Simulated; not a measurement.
# Magnons of BaNi₂P₂O₈

BaNi₂P₂O₈ in the trigonal space group R3̄; a = 4.800 Å and c = 23.273 Å. Magnons computed with PBEsol with a Hubbard term (U − J = 6.0 eV on Ni, a chosen value on which the result depends), from exchange couplings between the atomic moments.

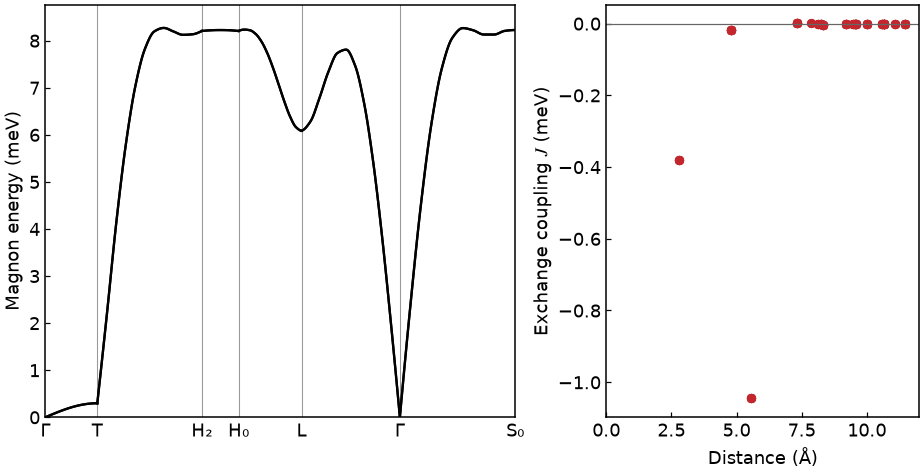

The order computed is antiferromagnetic, with moments of 1.71 μB on Ni. It is the lowest of the few orders that were tried for this material, which needn't be the order found in nature. Two branches, one for each magnetic atom of the cell and coinciding, reach up to 8.3 meV, between H₂ and T, about 36 % of the way from H₂. From Γ towards T the energy starts out roughly in proportion to the wavevector, as it should in an antiferromagnet. The right-hand panel shows the strongest couplings. The largest, −1.0 meV between Ni atoms 5.54 Å apart, favours antiparallel moments. Energies are minus the sum of J e·e′ over all pairs, each counted twice, with unit vectors e. The energy of a magnon is set by couplings divided by the moment that turns. Here that is 2.0 μB an atom, more than the 1.7 μB inside the region counted as the atom: part of the spin density lies outside it. Spin–orbit coupling, which would open a small gap at Γ, is left out.

The run (SCF, exchange couplings and bands, from a saved state, PBEsol+U, spin-polarised, BaNi2P2O8, 13 atoms, k-mesh 8×8×8, cutoff 420 eV) took 41 min on 8 threads of Arm Neoverse N1, shared host. The earlier runs whose files it reads are not counted.
